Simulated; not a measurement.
Si11AsH22: single-point calculation

Si11AsH22 (Si12H22 bond rod), multiplicity 2, computed with UKS PBE0-D4/def2-TZVP.

The geometry comes from this level: r2SCAN-D4/def2-SVP. Figures and captions count atoms from 1; the log counts them from 0 in places.

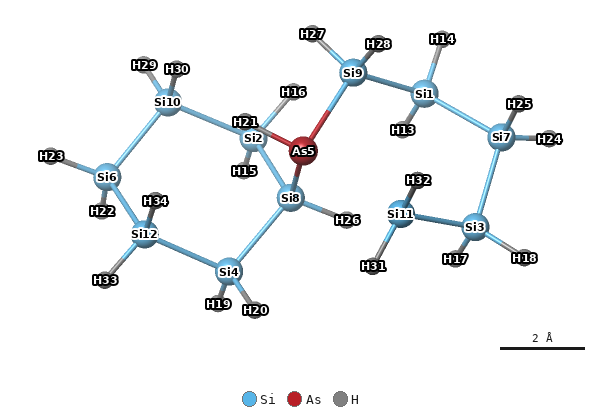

**Figure 1.** The input geometry (ball-and-stick view, seen at a tilt; atoms are numbered from 1 in the order of the input). Bond lengths as drawn: As–H 1.56 Å, As–Si 2.38 Å, H–Si 1.50 Å and Si–Si 2.34 to 2.35 Å.

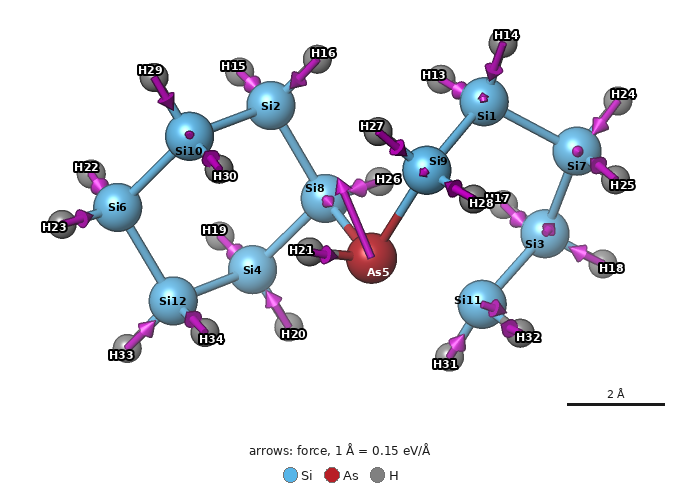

**Figure 2.** Forces on the atoms as pink arrows (ball-and-stick view, seen at a tilt; atoms are numbered from 1 in the order of the input); the smallest are left out. The largest act on As5 (0.27 eV/Å); H13, H25 (0.16 eV/Å); H14, H17, H19, H20, H24 (0.15 eV/Å); H16, H27, H28, H33, H34 (0.14 eV/Å), among others. The geometry is not a stationary point of this energy.

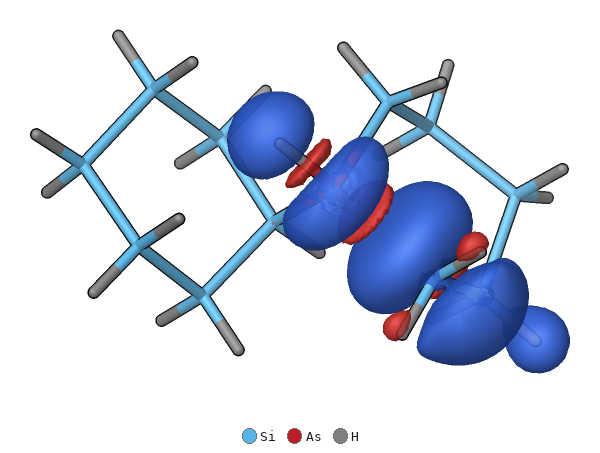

**Figure 3.** Isosurfaces of the spin density (α minus β) at +0.008 (blue) and −0.008 e/Å³ (red), seen at a tilt. The unpaired spin (1 electron) lies mostly on Si11 (about 0.5), As5 (about 0.2), H21 (about 0.1) and Si3 (about 0.1), in electrons by Hirshfeld's partition.

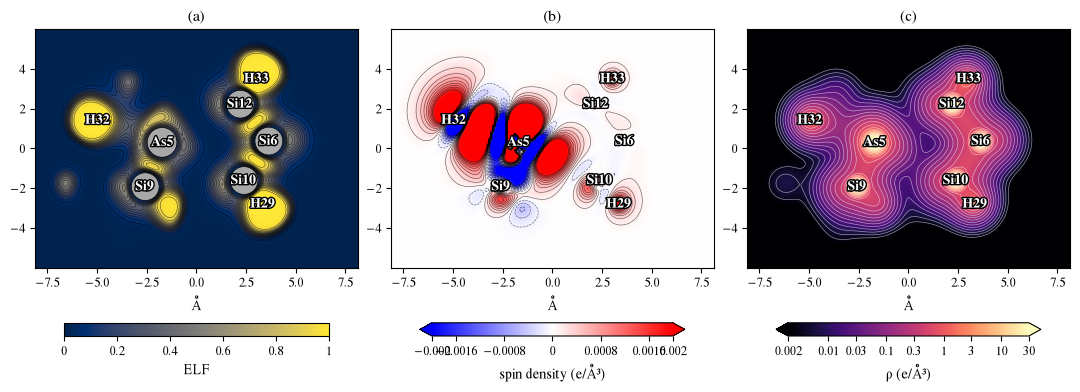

**Figure 4.** (a) ELF; (b) spin density; (c) electron density on the plane of atoms Si6, Si12 and H33. Grey discs, where drawn, cover atomic cores. The section cuts through As, Si and H sites. Si–Si (2.35 Å): ρ is about 0.61 e/Å³ halfway; the ELF peaks at about 1 between the atoms (a covalent bond). Si–H (1.50 Å): ρ at the midpoint is about 0.78 e/Å³; the ELF climbs to about 1 towards the hydrogen, as it does in any bond to H. The unpaired spin (1 electron) lies mostly on Si11 (about 0.5), As5 (about 0.2), H21 (about 0.1) and Si3 (about 0.1), in electrons by Hirshfeld's partition.

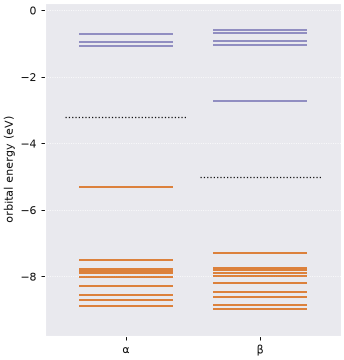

**Figure 5.** Orbital energies near the frontier for α and β spins; the dotted line parts filled from empty levels, and levels within 0.02 eV of each other stand side by side. α: highest filled −5.31 eV, lowest empty −1.09 eV, 4.22 eV apart; β: highest filled −7.30 eV, lowest empty −2.74 eV, 4.56 eV apart.

These pictures come from the run below.

## Input
```yaml
crystal:
  periodic: [false, false, false]
  atoms:
    - {symbol: Si, position_ang: [-1.884781, 0.705138, -2.818685]}
    - {symbol: Si, position_ang: [-1.902432, 0.495937, 1.623335]}
    - {symbol: Si, position_ang: [0.332784, -2.245917, -3.819516]}
    - {symbol: Si, position_ang: [1.080315, -1.889633, 2.208782]}
    - {symbol: As, position_ang: [1.378940, 0.716706, -0.501254]}
    - {symbol: Si, position_ang: [0.262879, 0.814781, 4.759877]}
    - {symbol: Si, position_ang: [-1.064787, -0.545126, -4.632596]}
    - {symbol: Si, position_ang: [-0.170328, -0.720308, 0.599383]}
    - {symbol: Si, position_ang: [-0.211319, 1.974971, -1.755527]}
    - {symbol: Si, position_ang: [-0.980885, 2.013495, 3.165282]}
    - {symbol: Si, position_ang: [2.015462, -1.147959, -2.626903]}
    - {symbol: Si, position_ang: [2.018961, -0.338614, 3.705748]}
    - {symbol: H, position_ang: [-2.546679, -0.210743, -1.836282]}
    - {symbol: H, position_ang: [-2.917781, 1.683984, -3.296171]}
    - {symbol: H, position_ang: [-2.798978, -0.451840, 2.361527]}
    - {symbol: H, position_ang: [-2.723206, 1.215774, 0.598046]}
    - {symbol: H, position_ang: [-0.456504, -3.100991, -2.876136]}
    - {symbol: H, position_ang: [0.813847, -3.117657, -4.943513]}
    - {symbol: H, position_ang: [0.186012, -2.819159, 2.973336]}
    - {symbol: H, position_ang: [2.140262, -2.698564, 1.525054]}
    - {symbol: H, position_ang: [1.426040, 1.730036, 0.689177]}
    - {symbol: H, position_ang: [-0.641237, -0.190865, 5.405032]}
    - {symbol: H, position_ang: [0.782910, 1.730828, 5.824408]}
    - {symbol: H, position_ang: [-2.214793, -1.091679, -5.423925]}
    - {symbol: H, position_ang: [-0.274116, 0.367115, -5.522019]}
    - {symbol: H, position_ang: [-0.694724, -1.666591, -0.437705]}
    - {symbol: H, position_ang: [-0.842813, 2.972897, -0.835073]}
    - {symbol: H, position_ang: [0.555404, 2.728991, -2.797948]}
    - {symbol: H, position_ang: [-2.078201, 2.782976, 3.834674]}
    - {symbol: H, position_ang: [-0.091133, 2.985752, 2.456900]}
    - {symbol: H, position_ang: [2.940891, -2.050037, -1.872096]}
    - {symbol: H, position_ang: [2.811134, -0.233810, -3.505948]}
    - {symbol: H, position_ang: [2.871271, -1.039685, 4.719178]}
    - {symbol: H, position_ang: [2.880186, 0.628195, 2.953057]}
basis:
  gaussian: {orbitals: def2-TZVP, fitting: {mean_field: def2-universal-jkfit}, initial_orbitals: start.molden}
magnetization: {spin_polarized: true, initial_magnetization: 1}
hamiltonian: {xc: pbe0, dispersion: d4}
scf: {omitted_lower_state_checks: [starts]}
output: {forces: true, orbitals: {seedname: orbitals}}
```

Command:
```bash
dft run in.yaml --threads 2 --pin off --events-out ev --progress --plain --max-ram 22528MiB --backend cuda --devices 0, --max-vram 18GiB
```

## Log
```
Functional definition: PBE0
  name "PBE0"
  cite "Adamo & Barone, J. Chem. Phys. 110, 6158 (1999) doi:10.1063/1.478522"
  cite "Perdew, Burke & Ernzerhof, Phys. Rev. Lett. 77, 3865 (1996) doi:10.1103/PhysRevLett.77.3865"
  parent pbe
  parameter a = 0.25
  parameter kappa = 0.804
  parameter beta = 0.06672455060314922
  exchange = (1 - a)*pbe_x(kappa = kappa, mu = beta*pi^2/3) + a*exact_x
  correlation = pbe_c(beta = beta)
these checks for a lower state are left out or cut short: starts
2070 factors; integrals over basis functions are off by at most 6.0e-1 eV
mean field evaluation 1: about -147806.4995 eV, gradient 1.6e2 eV
mean field evaluation 2: about -147812.3174 eV, gradient 7.0e0 eV
mean field evaluation 4: about -147812.5276 eV, gradient 2.2e-1 eV
mean field evaluation 8: about -147812.5285 eV, gradient 8.6e-6 eV
mean field -147812.52847437 eV, -5432.0102305027 hartree, gradient 8.6e-6 eV, S^2 0.758880; 0 other end points of the search recorded, 0 dependent functions left out
the calculation of the forces begins
reference -147812.52854573 eV, -5432.0102331252 hartree; 105, 104 occupied and 482, 483 virtual orbitals, 2070 factors
Total energy: -147814.05836283 eV, -5432.0664528665 hartree
Atom 0 at    -1.884781     0.705138    -2.818685 Å, force    -0.031364    -0.001180     0.006677 eV/Å
Atom 1 at    -1.902432     0.495937     1.623335 Å, force     0.011394     0.005089    -0.008877 eV/Å
Atom 2 at     0.332784    -2.245917    -3.819516 Å, force    -0.038895    -0.031884    -0.027649 eV/Å
Atom 3 at     1.080315    -1.889633     2.208782 Å, force    -0.005163    -0.008572     0.003238 eV/Å
Atom 4 at     1.378940     0.716706    -0.501254 Å, force    -0.246740     0.061993     0.102080 eV/Å
Atom 5 at     0.262879     0.814781     4.759877 Å, force     0.003679     0.008930    -0.003439 eV/Å
Atom 6 at    -1.064787    -0.545126    -4.632596 Å, force     0.008327     0.029541    -0.009090 eV/Å
Atom 7 at    -0.170328    -0.720308     0.599383 Å, force     0.030534     0.025298    -0.027012 eV/Å
Atom 8 at    -0.211319     1.974971    -1.755527 Å, force     0.019894     0.007710     0.023863 eV/Å
Atom 9 at    -0.980885     2.013495     3.165282 Å, force    -0.018117    -0.013767     0.001221 eV/Å
Atom 10 at     2.015462    -1.147959    -2.626903 Å, force     0.017427    -0.056534    -0.073958 eV/Å
Atom 11 at     2.018961    -0.338614     3.705748 Å, force     0.003583    -0.016078    -0.001156 eV/Å
Atom 12 at    -2.546679    -0.210743    -1.836282 Å, force     0.073320     0.099387    -0.096610 eV/Å
Atom 13 at    -2.917781     1.683984    -3.296171 Å, force     0.102758    -0.096019     0.051865 eV/Å
Atom 14 at    -2.798978    -0.451840     2.361527 Å, force     0.079595     0.084701    -0.071388 eV/Å
Atom 15 at    -2.723206     1.215774     0.598046 Å, force     0.079864    -0.074507     0.094047 eV/Å
Atom 16 at    -0.456504    -3.100991    -2.876136 Å, force     0.088859     0.085983    -0.078843 eV/Å
Atom 17 at     0.813847    -3.117657    -4.943513 Å, force    -0.041519     0.072203     0.102331 eV/Å
Atom 18 at     0.186012    -2.819159     2.973336 Å, force     0.094192     0.089367    -0.079051 eV/Å
Atom 19 at     2.140262    -2.698564     1.525054 Å, force    -0.104394     0.080232     0.065442 eV/Å
Atom 20 at     1.426040     1.730036     0.689177 Å, force     0.004139    -0.073407    -0.084080 eV/Å
Atom 21 at    -0.641237    -0.190865     5.405032 Å, force     0.082820     0.092927    -0.051587 eV/Å
Atom 22 at     0.782910     1.730828     5.824408 Å, force    -0.044273    -0.082471    -0.091191 eV/Å
Atom 23 at    -2.214793    -1.091679    -5.423925 Å, force     0.118728     0.052873     0.075437 eV/Å
Atom 24 at    -0.274116     0.367115    -5.522019 Å, force    -0.087078    -0.093172     0.088680 eV/Å
Atom 25 at    -0.694724    -1.666591    -0.437705 Å, force     0.048803     0.091780     0.088380 eV/Å
Atom 26 at    -0.842813     2.972897    -0.835073 Å, force     0.061109    -0.096030    -0.082905 eV/Å
Atom 27 at     0.555404     2.728991    -2.797948 Å, force    -0.067813    -0.070282     0.099321 eV/Å
Atom 28 at    -2.078201     2.782976     3.834674 Å, force     0.095263    -0.062988    -0.056424 eV/Å
Atom 29 at    -0.091133     2.985752     2.456900 Å, force    -0.074961    -0.085213     0.052995 eV/Å
Atom 30 at     2.940891    -2.050037    -1.872096 Å, force    -0.060953     0.069031    -0.053010 eV/Å
Atom 31 at     2.811134    -0.233810    -3.505948 Å, force    -0.043342    -0.073411     0.069031 eV/Å
Atom 32 at     2.871271    -1.039685     4.719178 Å, force    -0.075665     0.069790    -0.095940 eV/Å
Atom 33 at     2.880186     0.628195     2.953057 Å, force    -0.084010    -0.091322     0.067603 eV/Å
Dipole moment:    -0.070013     0.053206     0.137172 e Å
Checks for a lower state left out: starts
```

## Summary

```tsv
quantity	value
outcome	converged
total energy	−147814.0584 eV
mean-field energy	−147812.5285 eV
dispersion energy	−1.5298 eV
⟨S²⟩	0.759
SCF solution under orbital rotations	stable
HOMO (either spin)	−5.31 eV
LUMO (either spin)	−2.74 eV
largest force (length of the vector)	0.274 eV/Å
dipole moment	0.78 D
hardware	2 CPU threads and a GPU, shared host
wall time	13 s (CPU time 15 s)
peak memory	1.5 GiB
```

Hardware: one NVIDIA H100 GPU, with 2 threads of AMD EPYC 7R13. The machine and GPU were shared, and the program was a development build.
